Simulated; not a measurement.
# From density of states to photoemission: MoTe₂

MoTe₂ in the hexagonal space group P6₃/mmc; a = 3.518 Å and c = 13.974 Å. Calculated with the PBEsol functional (a plane-wave cutoff of 420 eV and 12 × 12 × 2 k-points); the density of states was taken on 12 × 12 × 4 k-points. Each shell's density of states is weighted with its atomic cross section and its angular factor (linearly polarised light, analyser at 30°) and broadened (Gaussian of 0.6 eV, Lorentzian of 0.2 eV growing by 0.03 eV per eV of depth).

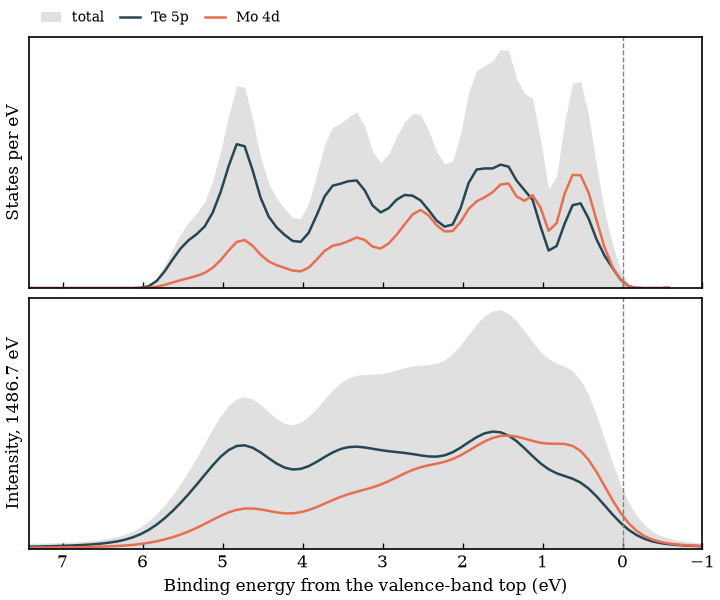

Of the intensity that the plotted states yield at 1486.7 eV no shell's share differs by more than 8 points from its share of the states, so the spectrum follows the density of states. In the plot the spectrum peaks at 1.5 eV (Te 5p, 49 %) and 4.7 eV (Te 5p, 68 %). Another strong line lies outside the plot: Te 5s at 10.9 eV.

The levels are Kohn–Sham ones, so measured peaks can lie elsewhere, and satellites and background are missing. The run has no spin–orbit coupling, which matters for Te.

Run time: 11 s on 4 threads of Arm Neoverse V1, shared host (SCF, fields at the nuclei and DOS, PBEsol, Te2Mo, 6 atoms, k-mesh 12×12×2, cutoff 420 eV, dense mesh 12×12×4).
